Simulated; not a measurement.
# CH₂BNO: one molecule under many settings

Aim: run CH₂BNO under a spread of inputs, and see what each costs and gives.

The runs use an electronic-structure code, Gaussian basis; the settings change from run to run.

## (1) The relaxed structure

An earlier PBE0-D4 in a triple-zeta def2 set relaxation fixed the geometry.

6 atoms, charge 0, spin multiplicity 1.

Atoms are counted from 1 here; the program's logs count them from 0.

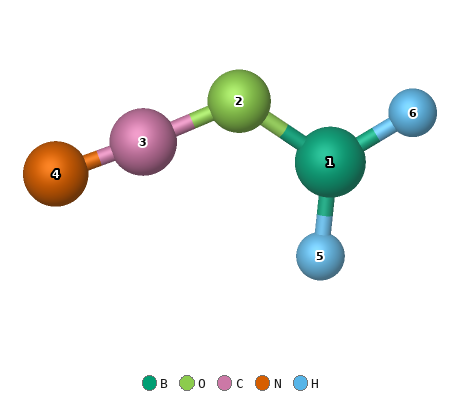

The geometry (boron teal, oxygen green, carbon pink, nitrogen orange, hydrogen blue); atoms are numbered from 1 in the order of the file.

Coordinates:

```xyz
6
charge 0, multiplicity 1
B    -0.5740    0.7832   -0.1697
O     0.3329    0.1212    0.6354
C     0.8300   -1.0268    0.3252
N     1.3061   -2.0512    0.1002
H    -0.9146    0.2791   -1.1923
H    -0.9382    1.8305    0.2550
```

## (2) B3LYP5/ANO-RCC-VTZP

Set apart from the defaults: multiplicity 3, relativity set to none.

Contents of in.yaml:

```yaml
crystal:
  periodic: [false, false, false]
  atoms:
    - {symbol: B, position_ang: [-0.574029, 0.783201, -0.169706]}
    - {symbol: O, position_ang: [0.332920, 0.121169, 0.635394]}
    - {symbol: C, position_ang: [0.829971, -1.026809, 0.325249]}
    - {symbol: N, position_ang: [1.306083, -2.051179, 0.100199]}
    - {symbol: H, position_ang: [-0.914580, 0.279115, -1.192332]}
    - {symbol: H, position_ang: [-0.938163, 1.830502, 0.254995]}
basis:
  gaussian: {orbitals: ANO-RCC-VTZP}
magnetization: {spin_polarized: true, initial_magnetization: 2}
hamiltonian: {xc: {name: B3LYP5}, pseudopotentials: {relativity: none}}
```

Command:

```sh
dft run in.yaml --threads 2 --pin off --events-out ev --progress --plain --max-ram 4352MiB
```

The log of the run:

```text
Functional definition: B3LYP5
  name "B3LYP5"
  cite "Stephens, Devlin, Chabalowski & Frisch, J. Phys. Chem. 98, 11623 (1994) doi:10.1021/j100096a001"
  cite "Becke, Phys. Rev. A 38, 3098 (1988) doi:10.1103/PhysRevA.38.3098"
  cite "Lee, Yang & Parr, Phys. Rev. B 37, 785 (1988) doi:10.1103/PhysRevB.37.785"
  cite "Vosko, Wilk & Nusair, Can. J. Phys. 58, 1200 (1980) doi:10.1139/p80-159"
  parameter a0 = 0.2
  parameter ax = 0.72
  parameter ac = 0.81
  exchange = (1 - a0 - ax)*slater_x + ax*b88_x + a0*exact_x
  correlation = (1 - ac)*vwn5_c + ac*lyp_c
1034 factors; their error is unknown
mean field evaluation 1: about -5270.6532 eV, gradient 3.7e1 eV
mean field evaluation 2: about -5243.2594 eV, gradient 7.5e1 eV
mean field evaluation 4: about -5275.2525 eV, gradient 1.1e1 eV
mean field evaluation 8: about -5275.8935 eV, gradient 4.6e-1 eV
mean field evaluation 16: about -5275.8948 eV, gradient 1.6e-3 eV
mean field evaluation 32: about -5275.3273 eV, gradient 7.8e0 eV
mean field -5275.89476389 eV, -193.8855564431 hartree, gradient 6.1e-6 eV, S^2 2.005424; 3 other end points of the search recorded, 0 dependent functions left out
reference -5275.89502194 eV, -193.8855659264 hartree; 15, 13 occupied and 133, 135 virtual orbitals, 1034 factors
WARN: the results are in doubt because the basis set is contracted for relativity, which is off
Total energy: -5275.89502194 eV, -193.8855659264 hartree
In doubt: the basis set is contracted for relativity, which is off
```

It took 14 s on 2 threads of Arm Neoverse V1, shared host; peak memory 0.48 GiB.

⟨S²⟩ 2.005. The log holds a warning on this run.

## (3) B3LYP5/def2-TZVPP

Options: atoms shaken by 0.03 Å, a grid of angular degree 11.

Contents of in.yaml:

```yaml
crystal:
  periodic: [false, false, false]
  atoms:
    - {symbol: B, position_ang: [-0.570961, 0.743953, -0.238263]}
    - {symbol: O, position_ang: [0.368012, 0.059535, 0.646675]}
    - {symbol: C, position_ang: [0.825341, -0.985187, 0.293301]}
    - {symbol: N, position_ang: [1.324358, -2.060463, 0.091863]}
    - {symbol: H, position_ang: [-0.895654, 0.265815, -1.201035]}
    - {symbol: H, position_ang: [-0.872186, 1.869249, 0.214723]}
basis:
  gaussian: {orbitals: def2-TZVPP, final_grid: {core_spheres: 5, valence_spheres: 4, degree: 11}}
hamiltonian: {xc: {name: B3LYP5}}
output: {forces: true}
```

The command is unchanged.

The log of the run:

```text
Functional definition: B3LYP5
  name "B3LYP5"
  cite "Stephens, Devlin, Chabalowski & Frisch, J. Phys. Chem. 98, 11623 (1994) doi:10.1021/j100096a001"
  cite "Becke, Phys. Rev. A 38, 3098 (1988) doi:10.1103/PhysRevA.38.3098"
  cite "Lee, Yang & Parr, Phys. Rev. B 37, 785 (1988) doi:10.1103/PhysRevB.37.785"
  cite "Vosko, Wilk & Nusair, Can. J. Phys. 58, 1200 (1980) doi:10.1139/p80-159"
  parameter a0 = 0.2
  parameter ax = 0.72
  parameter ac = 0.81
  exchange = (1 - a0 - ax)*slater_x + ax*b88_x + a0*exact_x
  correlation = (1 - ac)*vwn5_c + ac*lyp_c
773 factors; their error is unknown
mean field evaluation 1: about -5275.0754 eV, gradient 5.6e1 eV
mean field evaluation 2: about -5257.3049 eV, gradient 9.8e1 eV
mean field evaluation 4: about -5280.8088 eV, gradient 9.9e0 eV
mean field evaluation 8: about -5280.9520 eV, gradient 6.8e-1 eV
mean field evaluation 16: about -5280.9611 eV, gradient 6.3e-5 eV
mean field -5280.96114515 eV, -194.0717425202 hartree, gradient 3.3e-5 eV, S^2 0.000000; 0 other end points of the search recorded, 0 dependent functions left out
the calculation of the forces begins
reference -5280.96134156 eV, -194.0717497382 hartree; 14, 14 occupied and 138, 138 virtual orbitals, 773 factors
Total energy: -5280.96134156 eV, -194.0717497382 hartree
Atom 0 at    -0.570961     0.743953    -0.238263 Å, force     1.150970     2.029312     3.313918 eV/Å
Atom 1 at     0.368012     0.059535     0.646675 Å, force    -3.922483     6.593814     0.185197 eV/Å
Atom 2 at     0.825341    -0.985187     0.293301 Å, force     4.884719   -10.448764    -1.990816 eV/Å
Atom 3 at     1.324358    -2.060463     0.091863 Å, force    -1.875911     4.027391     0.511537 eV/Å
Atom 4 at    -0.895654     0.265815    -1.201035 Å, force    -0.427888    -0.850348    -1.377560 eV/Å
Atom 5 at    -0.872186     1.869249     0.214723 Å, force     0.190593    -1.351406    -0.642276 eV/Å
Dipole moment:    -0.484493     0.729151    -0.061665 e Å
```

Wall time 1.4 s (2 threads of Arm Neoverse V1, shared host).

Largest force 11.705 eV/Å, dipole 4.22 D.

## (4) PBEsol/6-31++G**

This run has D3(BJ) with three-body dispersion.

Contents of in.yaml:

```yaml
crystal:
  periodic: [false, false, false]
  atoms:
    - {symbol: B, position_ang: [-0.574029, 0.783201, -0.169706]}
    - {symbol: O, position_ang: [0.332920, 0.121169, 0.635394]}
    - {symbol: C, position_ang: [0.829971, -1.026809, 0.325249]}
    - {symbol: N, position_ang: [1.306083, -2.051179, 0.100199]}
    - {symbol: H, position_ang: [-0.914580, 0.279115, -1.192332]}
    - {symbol: H, position_ang: [-0.938163, 1.830502, 0.254995]}
basis:
  gaussian: {orbitals: "6-31++G**"}
hamiltonian: {xc: {name: PBEsol}, dispersion: d3bjatm}
```

Same command.

The log of the run:

```text
Functional definition: PBEsol
  name "PBEsol"
  cite "Perdew et al., Phys. Rev. Lett. 100, 136406 (2008) doi:10.1103/PhysRevLett.100.136406"
  cite "Perdew, Burke & Ernzerhof, Phys. Rev. Lett. 77, 3865 (1996) doi:10.1103/PhysRevLett.77.3865"
  parent pbesol
  exchange = pbesol_x
  correlation = pbesol_c
837 factors; their error is unknown
mean field evaluation 1: about -5248.9346 eV, gradient 5.7e1 eV
mean field evaluation 2: about -5228.3746 eV, gradient 1.0e2 eV
mean field evaluation 4: about -5255.3643 eV, gradient 1.2e1 eV
mean field evaluation 8: about -5255.6203 eV, gradient 3.3e-2 eV
mean field evaluation 16: about -5255.5774 eV, gradient 4.0e-5 eV
mean field -5255.57737176 eV, -193.1389060540 hartree, gradient 4.0e-5 eV, S^2 0.000000; 0 other end points of the search recorded, 0 dependent functions left out
reference -5255.57744423 eV, -193.1389087171 hartree; 14, 14 occupied and 74, 74 virtual orbitals, 837 factors
Total energy: -5255.60740846 eV, -193.1400098821 hartree
```

It took 0.9 s on 2 threads of Arm Neoverse V1, shared host.

## (5) MP2/aug-cc-pVDZ

in.yaml: that of step 4 with these lines changed.

```diff
@@ -10,3 +10,4 @@
 basis:
-  gaussian: {orbitals: "6-31++G**"}
-hamiltonian: {xc: {name: PBEsol}, dispersion: d3bjatm}
+  gaussian: {orbitals: aug-cc-pVDZ}
+hamiltonian: {xc: {name: HF}}
+correlation: {method: mp2}
```

Launched as before.

The log of the run:

```text
Functional definition: HF
  name "HF"
  cite "Fock, Z. Phys. 61, 126 (1930) doi:10.1007/BF01340294"
  parent pbe
  exchange = exact_x
  correlation = 0
1085 factors; integrals over basis functions are off by at most 8.6e-4 eV
mean field evaluation 1: about -5249.8246 eV, gradient 3.6e1 eV
mean field evaluation 2: about -5249.8267 eV, gradient 3.6e1 eV
mean field evaluation 4: about -5252.9864 eV, gradient 4.5e0 eV
mean field evaluation 8: about -5253.0703 eV, gradient 1.6e-1 eV
mean field -5253.07044090 eV, -193.0467780442 hartree, gradient 1.7e-6 eV, S^2 0.000000; 0 other end points of the search recorded, 0 dependent functions left out
4 core orbitals not correlated: weight in the atoms' cores, before any rotation towards them, 1.000 or more for the frozen orbitals, at most 0.000 for the correlated occupied ones
reference -5253.07044090 eV, -193.0467780442 hartree; 10, 10 occupied and 96, 96 virtual orbitals, 1085 factors
second order -15.24302062 eV of doubles, -0.00000000 eV of singles
Total energy: -5268.31346153 eV, -193.6069487201 hartree
```

Run time: 1 s. Hardware: 2 threads of Arm Neoverse V1, shared host.

## (6) B2GP-PLYP/def2-TZVPD

This run has unrestricted orbitals.

in.yaml: that of step 5 with these lines changed.

```diff
@@ -10,4 +10,5 @@
 basis:
-  gaussian: {orbitals: aug-cc-pVDZ}
-hamiltonian: {xc: {name: HF}}
-correlation: {method: mp2}
+  gaussian: {orbitals: def2-TZVPD}
+magnetization: {spin_polarized: true, initial_magnetization: 0}
+hamiltonian: {xc: {name: B2GP-PLYP}}
+output: {forces: true}
```

Same command.

The log of the run:

```text
Functional definition: B2GP-PLYP
  name "B2GP-PLYP"
  cite "Karton, Tarnopolsky, Lamère, Schatz & Martin, J. Phys. Chem. A 112, 12868 (2008) doi:10.1021/jp801805p"
  cite "Becke, Phys. Rev. A 38, 3098 (1988) doi:10.1103/PhysRevA.38.3098"
  cite "Lee, Yang & Parr, Phys. Rev. B 37, 785 (1988) doi:10.1103/PhysRevB.37.785"
  parameter a = 0.65
  parameter c = 0.36
  exchange = (1 - a)*b88_x + a*exact_x
  correlation = (1 - c)*lyp_c + c*(mp2_os + mp2_ss)
1103 factors; integrals over basis functions are off by at most 7.9e-4 eV
mean field evaluation 1: about -5268.2139 eV, gradient 3.0e1 eV
mean field evaluation 2: about -5268.3236 eV, gradient 3.0e1 eV
mean field evaluation 4: about -5271.6738 eV, gradient 5.2e0 eV
mean field evaluation 8: about -5271.7930 eV, gradient 4.5e-1 eV
mean field evaluation 16: about -5271.7941 eV, gradient 1.5e-4 eV
mean field -5271.79408626 eV, -193.7348593197 hartree, gradient 6.4e-6 eV, S^2 0.000000; 0 other end points of the search recorded, 0 dependent functions left out
4 core orbitals not correlated: weight in the atoms' cores, before any rotation towards them, 1.000 or more for the frozen orbitals, at most 0.000 for the correlated occupied ones
reference -5271.79420718 eV, -193.7348637635 hartree; 10, 10 occupied and 155, 155 virtual orbitals, 1103 factors
second order -20.85673059 eV of doubles, -0.00000000 eV of singles
the calculation of the forces begins
Total energy: -5279.30263019 eV, -194.0107932198 hartree
Atom 0 at    -0.574029     0.783201    -0.169706 Å, force    -0.159927     0.129788    -0.129328 eV/Å
Atom 1 at     0.332920     0.121169     0.635394 Å, force    -0.035685     0.208871     0.143257 eV/Å
Atom 2 at     0.829971    -1.026809     0.325249 Å, force    -0.182421     0.375035     0.069557 eV/Å
Atom 3 at     1.306083    -2.051179     0.100199 Å, force     0.294856    -0.639521    -0.144317 eV/Å
Atom 4 at    -0.914580     0.279115    -1.192332 Å, force     0.040561     0.069402     0.130716 eV/Å
Atom 5 at    -0.938163     1.830502     0.254995 Å, force     0.042616    -0.143576    -0.069885 eV/Å
Dipole moment:    -0.378073     0.603438    -0.022253 e Å
```

Run time: 18 s. Hardware: 2 threads of Arm Neoverse V1, shared host; peak memory 0.86 GiB.

Largest force 0.719 eV/Å, dipole 3.42 D, ⟨S²⟩ 0.000.

[end of part 1 of 2]
